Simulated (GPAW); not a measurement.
**Energy-loss spectra of LiF (Griceite) at finite momentum**

Aim: the loss function of LiF (Griceite) against energy and momentum transfer, as electron energy-loss or inelastic X-ray scattering sees it.

Program: GPAW 26.7.0. Level of theory: DFT, PBE, plane-wave PAW (GPAW data sets), scalar-relativistic, RPA, finite momentum transfer. Results are calculated unless marked as measured.

## (1) The starting structure

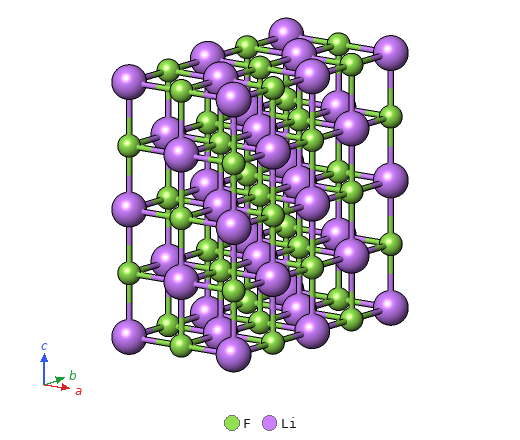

The starting structure, seen from a free direction (fluorine green, lithium purple). 1×2×2 cells are drawn. This picture shows the conventional cell, with its axes. Some periodic images of atoms are drawn too.

## (2) Ground state

The self-consistent density comes first; it also tells whether there is a gap, which decides the occupations and the need for a Drude term.

This step: DFT, PBE, plane-wave PAW (GPAW data sets), scalar-relativistic, ground state (GPAW 26.7.0).

Input file gs.py:

```python
from ase import Atoms
from ase.dft.bandgap import bandgap
from gpaw import GPAW, PW, FermiDirac

atoms = Atoms(['F', 'Li'],
              cell=[[0.000000000000, 2.014000000000, 2.014000000000],
                    [2.014000000000, 0.000000000000, 2.014000000000],
                    [2.014000000000, 2.014000000000, 0.000000000000]],
              scaled_positions=[[0.500000000000, 0.500000000000, 0.500000000000],
                                [0.000000000000, 0.000000000000, 0.000000000000]],
              pbc=[True, True, True])
atoms.calc = GPAW(mode=PW(500), xc='PBE', kpts={'size': (10, 10, 10), 'gamma': True},
                  occupations=FermiDirac(0.05), maxiter=150, txt='gs.txt')
print('energy (eV)', atoms.get_potential_energy())
print('Fermi level (eV)', atoms.calc.get_fermi_level())
print('valence electrons', atoms.calc.get_number_of_electrons())
print('gap (eV)', bandgap(atoms.calc, output=None)[0])
print('direct gap (eV)', bandgap(atoms.calc, direct=True, output=None)[0])
atoms.calc.write('gs.gpw')
```

On the command line:

```bash
> OMP_NUM_THREADS=1 python gs.py
```

Numbers of over 12 decimals in the logs are rounded to 6 here.

What it wrote:

```text
__  _  _
 | _ |_)|_||  |
 |__||  | ||/\| - 26.7.0

Versions:
  Python: 3.12.14
  ASE:    3.29.0
  Numpy:  2.5.5
  Scipy:  1.18.1
  Libxc:  7.0.0

Input parameters:
  mode=PW(ecut=500.0),
  kpts=MonkhorstPack(size=(10, 10, 10), gamma=True),
  maxiter=150,
  occupations=Occupations(name='fermi-dirac', width=0.05, fixmagmom=False),
  xc=XC(name='PBE')

Diagonalizing LCAO Hamiltonian
Converting LCAO to pw mode

[...]
|          6 |        23.529 |     0.000 |
|          7 |        23.530 |     0.000 |

Gap: 9.061 eV
Transition (v -> c):
  (s=0, k=3, n=3, [0.20, 0.10, 0.10]) -> (s=0, k=0, n=4, [0.00, 0.00, 0.00])
Direct/indirect transitions are different
Direct gap: 9.063 eV
Transition at: (s=0, k=0, n=3, [0.00, 0.00, 0.00])

--- standard output ---
energy (eV) -9.421374
Fermi level (eV) 2.918536
valence electrons 8.0
gap (eV) 9.060626
direct gap (eV) 9.063349
[key lines of the parts left out:]
Converged in 8 steps
Free energy:      -9.421374
dipole moment: (-2.308561, -2.308561, -2.308561)  # |e|*Ang
```

Wall time 4.4 s (1 thread of Arm Neoverse V1, shared host); peak memory 0.12 GiB.

This step gave:

```
energy                 : -9.421 eV
Fermi energy           : 2.919 eV
gap on the k-mesh      : 9.061 eV
direct gap on the mesh : 9.063 eV
electrons              : 8
```

There is a gap, 9.06 eV on this mesh (points off the mesh can give less).

## (3) Bands for the response

At the fixed density, many empty bands are solved on the mesh of the response, since the spectrum sums over them.

This step: DFT, PBE, plane-wave PAW (GPAW data sets), scalar-relativistic, bands at fixed density (GPAW 26.7.0).

Input file nscf.py:

```python
from ase.dft.bandgap import bandgap
from gpaw import GPAW, FermiDirac

calc = GPAW('gs.gpw').fixed_density(kpts={'size': (15, 15, 15), 'gamma': True}, nbands=22, convergence={'bands': 16},
                                    occupations=FermiDirac(0.001), txt='nscf.txt')
print('gap (eV)', bandgap(calc, output=None)[0])
print('direct gap (eV)', bandgap(calc, direct=True, output=None)[0])
print('top band over the Fermi level (eV)', min(calc.get_eigenvalues(kpt=k)[15] for k in range(len(calc.get_ibz_k_points()))) - calc.get_fermi_level())
calc.write('full.gpw', mode='all')
```

On the command line:

```bash
> OMP_NUM_THREADS=1 python nscf.py
```

What it wrote:

```text
Diagonalizing LCAO Hamiltonian
Converting LCAO to pw mode
convergence criteria:
- Maximum integral of absolute [eigenst]ate change: 4e-08 eV^2 / valence electron
maximum number of iterations: 150

SCF iterations
|iter     |      energy | eigst |  dens |
|iter:   1||             | +3.06 |       |
|iter:   2||             | +1.31 |       |
|iter:   3||             | -1.24 |       |
|iter:   4||             | -2.95 |       |
|iter:   5||             | -4.81 |       |
|iter:   6||             | -6.23 |       |
|iter:   7||             | -7.58c|       |
SCF steps: 7
  __  _  _
 | _ |_)|_||  |
 |__||  | ||/\| - 26.7.0

Versions:
  Python: 3.12.14
  ASE:    3.29.0
  Numpy:  2.5.5
  Scipy:  1.18.1
  Libxc:  7.0.0

Input parameters:
  mode=PW(ecut=500.0),
  convergence={'bands': 16},
  gpts=array([15, 15, 15]),
  kpts=MonkhorstPack(size=(15, 15, 15), gamma=True),
  maxiter=150,
  nbands=22,
  occupations=Occupations(name='fermi-dirac', width=0.001, fixmagmom=False),
  parallel={},
  xc=XC(name='PBE')

--- standard output ---
gap (eV) 9.061145
direct gap (eV) 9.063349
top band over the Fermi level (eV) 38.405033
```

Wall time 16 s (1 thread); peak memory 0.15 GiB.

## (4) Loss at finite momentum

At finite momentum transfer the loss function −Im 1/ε shows plasmons and single-particle transitions.

This step: DFT, PBE, plane-wave PAW (GPAW data sets), scalar-relativistic, RPA, finite momentum transfer (GPAW 26.7.0).

Input file eels.py:

```python
import numpy as np
from gpaw.response.df import DielectricFunction

df = DielectricFunction('full.gpw', frequencies={'type': 'nonlinear', 'domega0': 0.03, 'omega2': 8},
                        ecut=60,
                        eta=0.2,
                        nbands=16,
                        txt='df.txt')
for i, q_c in enumerate([[0.1333333333, 0.0000000000, 0.0000000000], [0.2666666667, 0.0000000000, 0.0000000000], [0.5333333333, 0.0000000000, 0.0000000000]]):
    df.get_eels_spectrum(xc='RPA', q_c=np.array(q_c), filename=f'eels_{i}.csv')
```

On the command line:

```bash
> OMP_NUM_THREADS=1 python eels.py
```

What it wrote:

```text
Using integrator: PointIntegrator
NonLinearFrequencyDescriptor(from 0.000 to 70.275 eV, 506 points)
Nonperiodic BCs:  [False False False]
Using integrator: PointIntegrator
NonLinearFrequencyDescriptor(from 0.000 to 70.275 eV, 506 points)
Nonperiodic BCs:  [False False False]

Calculating chi0 body with:
    Ground state adapter containing:
    Number of spins: 1
    Number of kpoints: 3375
    Number of irreducible kpoints: 120
    Number of completely occupied states: 4
    Number of partially occupied states: 4

    Linear response parametrization:
    q_c: [0.1333333333, 0.0, 0.0]
    Number of frequency points: 506
    Planewave cutoff: 60.0
    Number of bands: 16
    Number of planewaves: 15
    Broadening (eta): 0.2

Integrating chi0 body.

Symmetries of q_c:
    Direct symmetries (Uq -> q): 6
    Indirect symmetries (TUq -> q): 0
In total 6 allowed symmetries.

680 groups of equivalent kpoints. 79.851852% reduction.

Integral kind: spectral function
```

The job ended after 14 s (1 thread; peak memory 0.17 GiB).

This step gave:

* centre of weight of the strongest loss peak in the window: 23.69 eV

The loss function −Im 1/ε(q,E) has structure finer than the step of the table below, so its rows give means over 2 eV, whole bins alone (the curve runs from 0 to 29.9 eV). Peaks (eV: height): q = 0.36 Å⁻¹ 23.6: 2.56; q = 0.72 Å⁻¹ 23.6: 2.29; q = 1.44 Å⁻¹ 23.4: 1.38.

The momentum lies along (-0.58, 0.58, 0.58). The loss function −Im 1/ε(q,E) by energy loss; means over each step:

| energy loss (eV) | q = 0.36 Å⁻¹ | q = 0.72 Å⁻¹ | q = 1.44 Å⁻¹ |
| --- | --- | --- | --- |
| 2 | 8.9e-4 | 7.5e-4 | 4.4e-4 |
| 4 | 0.00199 | 0.00165 | 9.4e-4 |
| 6 | 0.00373 | 0.00300 | 0.00161 |
| 8 | 0.00845 | 0.00586 | 0.00271 |
| 10 | 0.0712 | 0.0384 | 0.00580 |
| 12 | 0.279 | 0.189 | 0.0523 |
| 14 | 0.393 | 0.353 | 0.152 |
| 16 | 0.211 | 0.245 | 0.207 |
| 18 | 0.303 | 0.279 | 0.230 |
| 20 | 0.294 | 0.282 | 0.227 |
| 22 | 0.526 | 0.529 | 0.409 |
| 24 | 1.77 | 1.54 | 0.940 |
| 26 | 0.755 | 0.583 | 0.309 |
| 28 | 0.536 | 0.443 | 0.238 |

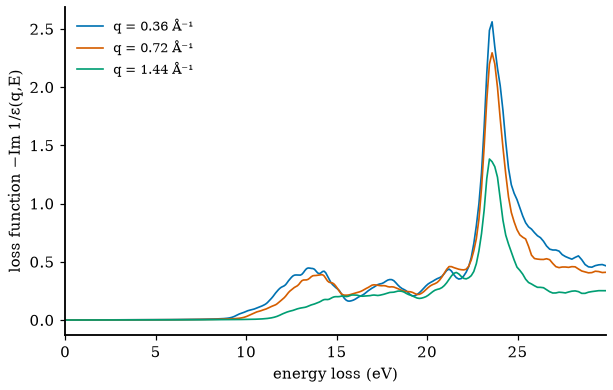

Loss function −Im 1/ε(q,E) against energy loss.

## (5) Summary of results

```json
{
  "centre of weight of the strongest loss peak in the window (loss at finite momentum, q = 0.36 per Å)": "23.7 eV"
}
```

In words: At q = 0.36 Å⁻¹ the loss function has distinct maxima near 13.5 eV, 18.0 eV and 23.6 eV. Loss at finite momentum: the centre of weight of the main loss peak, taken over the points above half height, moves from 23.7 eV at q = 0.36 Å⁻¹ to 23.6 eV at 1.44 Å⁻¹. Heights and fine structure depend on the k-mesh and the broadening typed. The window ends at 30 eV, and stronger loss can lie above it. Excitons are missing, and the PBE gap sets the onset of loss too low as a rule.

[Machine, clock and banner lines and Python warnings are left out of the logs.]

[Logs are printed without paths, hosts, clocks, repeated set-up lines and the standing remarks that a program may print on its own settings, such as how far it seeks lower states.]

[Hosts, paths, dates, database ids (printed as entryN), source tags and the programs' standing remarks are cut or masked in the printed files.]
